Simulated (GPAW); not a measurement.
# MgI2: what the settings do to the optical spectrum, part 2 of 2

Aim: to see which settings the spectrum of MgI2 depends on, and what each costs. The cell comes from an older database entry, whose edges can differ from later determinations, mostly by under a per cent.

GPAW 26.7.0; DFT, PBE, plane-wave PAW (GPAW data sets), scalar-relativistic, RPA, optical limit.

So far. Step 6 (Scissors of 1.2 eV): ε∞ goes from 4.02 to 3.61 and the main peak goes from 6.49 to 7.69 eV, at about the same cost with the bands' step included (this step alone took 38 s, against 37 s). Step 6 (Scissors of 1.2 eV): The Im ε, E ∥ x (base run) has its highest peak at 6.49 eV. 

The database entry behind the starting cell has ideal inner coordinates that were not refined, so it need not match the best structure at ambient conditions.

## (7) Scissors of 1.6 eV (continued)

The runs together, line E ∥ x. The Im ε, E ∥ x by photon energy; read off at these points:

| photon energy (eV) | base run | scissors of 1.6 eV |
| --- | --- | --- |
| 0.0 | 0 | 0 |
| 1.0 | 0.0240 | 0.0115 |
| 2.0 | 0.0595 | 0.0257 |
| 3.0 | 0.147 | 0.0476 |
| 4.0 | 0.996 | 0.0918 |
| 5.0 | 4.77 | 0.282 |
| 5.6 | 6.14 | 1.01 |
| 6.0 | 5.54 | 1.90 |
| 6.5 | 6.29 | 4.38 |
| 7.0 | 5.62 | 5.43 |
| 8.0 | 5.24 | 6.29 |
| 9.0 | 2.84 | 5.74 |
| 10.0 | 2.26 | 4.38 |
| 11.0 | 1.74 | 2.52 |
| 12.0 | 1.27 | 1.95 |
| 13.0 | 1.00 | 1.53 |

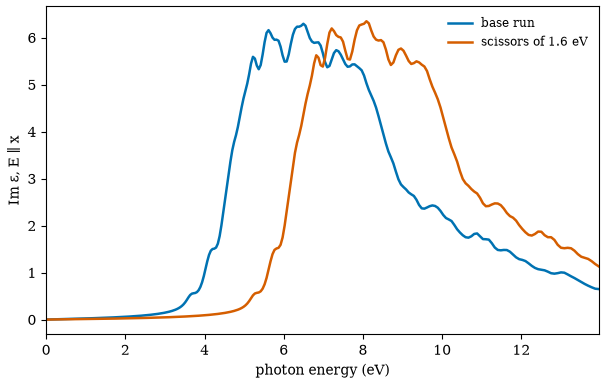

Im ε, E ∥ x against photon energy.

ε∞ goes from 4.02 to 3.50 and the main peak goes from 6.49 to 8.09 eV, at about the same cost with the bands' step included (this step alone took 36 s, against 37 s).

The Im ε, E ∥ x (base run) has its highest peak at 6.49 eV. 

## (8) Scissors of 2 eV

File df.py:

```python
from gpaw.response.df import DielectricFunction

df = DielectricFunction('full.gpw', frequencies={'type': 'nonlinear', 'domega0': 0.03, 'omega2': 8},
                        ecut=50,
                        eta=0.15,
                        nbands=85,
                        eshift=2.0,
                        txt='df.txt')
for direction in ['x', 'z']:
    df.get_dielectric_function(xc='RPA', direction=direction, filename=f'df_{direction}.csv')
```

Command:

```sh
$ OMP_NUM_THREADS=1 python df.py
```

Numbers of over 12 decimals in the logs are rounded to 6 here.

The program printed:

```text
Using integrator: PointIntegrator
NonLinearFrequencyDescriptor(from 0.000 to 120.724 eV, 556 points)
Nonperiodic BCs:  [False False False]
Using integrator: PointIntegrator
NonLinearFrequencyDescriptor(from 0.000 to 120.724 eV, 556 points)
Nonperiodic BCs:  [False False False]

Calculating chi0 body with:
    Ground state adapter containing:
    Number of spins: 1
    Number of kpoints: 405
    Number of irreducible kpoints: 50
    Number of completely occupied states: 12
    Number of partially occupied states: 12

    Linear response parametrization:
    q_c: [0.0, 0.0, 0.0]
[...]
Calculating chi0 optical extensions with:
    Ground state adapter containing:
    Number of spins: 1
    Number of kpoints: 405
    Number of irreducible kpoints: 50
    Number of completely occupied states: 12
    Number of partially occupied states: 12

    Linear response parametrization:
    Number of frequency points: 556
    Planewave cutoff: 50.0
    Number of bands: 85
    Number of planewaves: 97
    Broadening (eta): 0.15
Integrating chi0 head and wings.

Symmetries of q_c:
    Direct symmetries (Uq -> q): 12
    Indirect symmetries (TUq -> q): 0
In total 12 allowed symmetries.

50 groups of equivalent kpoints. 87.654321% reduction.

Integral kind: spectral function wings
```

The job ended after 37 s (1 thread of Arm Neoverse V2, shared host; peak memory 0.47 GiB).

Numbers from this step:

| Property | Result |
| --- | --- |
| electronic dielectric constant ε∞, mean over x, y and z (by symmetry where fewer were run) | 3.400 |
| main peak of Im epsilon, first axis | 8.496 eV |

The runs together, line E ∥ x. Im ε, E ∥ x against photon energy; read off at these points:

| photon energy (eV) | base run | scissors of 2 eV |
| --- | --- | --- |
| 0.00 | 0 | 0 |
| 0.50 | 0.0114 | 0.00481 |
| 1.00 | 0.0240 | 0.00985 |
| 1.50 | 0.0391 | 0.0154 |
| 2.00 | 0.0595 | 0.0218 |
| 2.50 | 0.0903 | 0.0294 |
| 3.00 | 0.147 | 0.0391 |
| 3.50 | 0.357 | 0.0521 |
| 4.00 | 0.996 | 0.0708 |
| 4.50 | 2.47 | 0.100 |
| 5.00 | 4.77 | 0.157 |
| 5.50 | 5.82 | 0.367 |
| 5.61 | 6.15 | 0.504 |
| 6.00 | 5.54 | 1.01 |
| 6.50 | 6.29 | 2.48 |
| 7.00 | 5.62 | 4.80 |
| 7.50 | 5.53 | 5.88 |
| 8.00 | 5.24 | 5.61 |
| 8.50 | 3.99 | 6.33 |
| 9.00 | 2.84 | 5.68 |
| 9.50 | 2.37 | 5.61 |
| 10.00 | 2.26 | 5.32 |
| 10.50 | 1.81 | 4.08 |
| 11.00 | 1.74 | 2.91 |
| 11.50 | 1.48 | 2.43 |
| 12.00 | 1.27 | 2.32 |
| 12.50 | 1.06 | 1.87 |
| 13.00 | 1.00 | 1.79 |
| 13.50 | 0.805 | 1.53 |

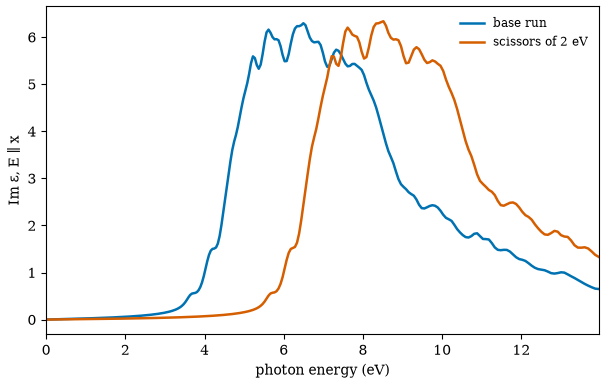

Im ε, E ∥ x, plotted against photon energy.

ε∞ goes from 4.02 to 3.40 and the main peak goes from 6.49 to 8.50 eV, at about the same cost with the bands' step included (this step alone took 37 s, against 37 s).

The Im ε, E ∥ x (base run) has its highest peak at 6.49 eV. 

## (9) Cost and result

Times include the step that made the bands; memory is that of the last step alone.

Times are for 1 thread of Arm Neoverse V2, shared host. Results by setting:

| no. | run | electronic dielectric constant ε∞, mean over x, y and z (by symmetry where fewer were run) | main peak of Im epsilon, first axis (eV) | time | memory (GiB) |
| --- | --- | --- | --- | --- | --- |
| 1 | dielectric function, RPA | 4.023 | 6.494 | 6.5 min | 0.47 |
| 2 | scissors of 0.4 eV | 3.871 | 6.893 | 6.5 min | 0.47 |
| 3 | scissors of 0.8 eV | 3.734 | 7.298 | 6.5 min | 0.47 |
| 4 | scissors of 1.2 eV | 3.612 | 7.693 | 6.5 min | 0.47 |
| 5 | scissors of 1.6 eV | 3.501 | 8.089 | 6.5 min | 0.47 |
| 6 | scissors of 2 eV | 3.400 | 8.496 | 6.5 min | 0.47 |

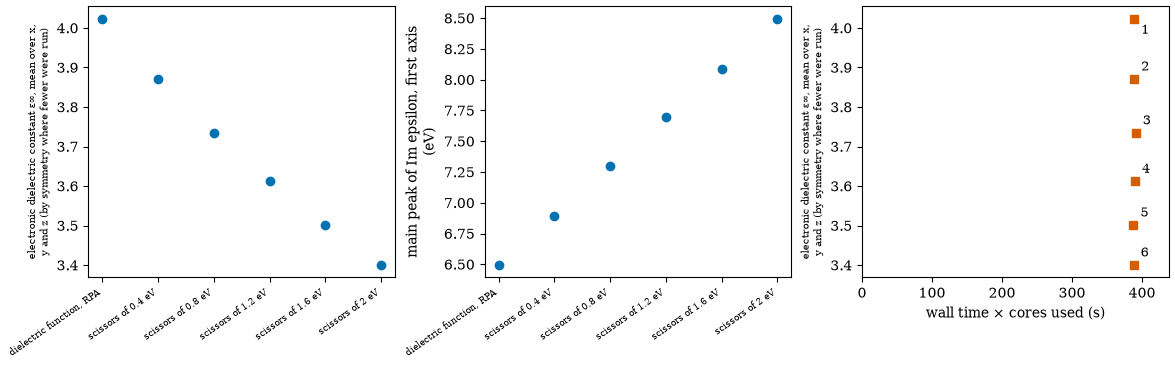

The series as plots; the last panel sets the first result against cost, with the runs numbered as in the table.

## (10) Outcome

```yaml
electronic_dielectric_constant_eps_infinity_mean_over_x_y_and_z_by_symmetry_where_fewer_were_run_rpa: 4.02
main_peak_of_im_epsilon_first_axis: 6.49 eV
```

ε∞ moves most in “scissors of 2 eV” (-15 %), “scissors of 1.6 eV” (-13 %) and “scissors of 1.2 eV” (-10 %). On the mesh the gap is 3.48 eV and the least direct gap 3.66 eV, so on this mesh the band edges lie at different points. Across the runs of step 9 the electronic dielectric constant ε∞, mean over x, y and z (by symmetry where fewer were run) runs from 3.40 (scissors of 2 eV) to 4.02 (dielectric function, RPA). Excitons and phonon-assisted transitions are missing; PBE gaps are as a rule too small, which pulls the onset down and ε∞ up. Spin-orbit coupling is left out although heavy atoms are present. The sum runs over mesh points, so small or evenly spaced maxima can still be ripples of the mesh.

[Machine, clock and banner lines and Python warnings are left out of the logs.]

[Logs are printed without paths, hosts, clocks, repeated set-up lines and the standing remarks that a program may print on its own settings, such as how far it seeks lower states.]

[Hosts, paths, dates, database ids (printed as entryN), source tags and the programs' standing remarks are cut or masked in the printed files.]
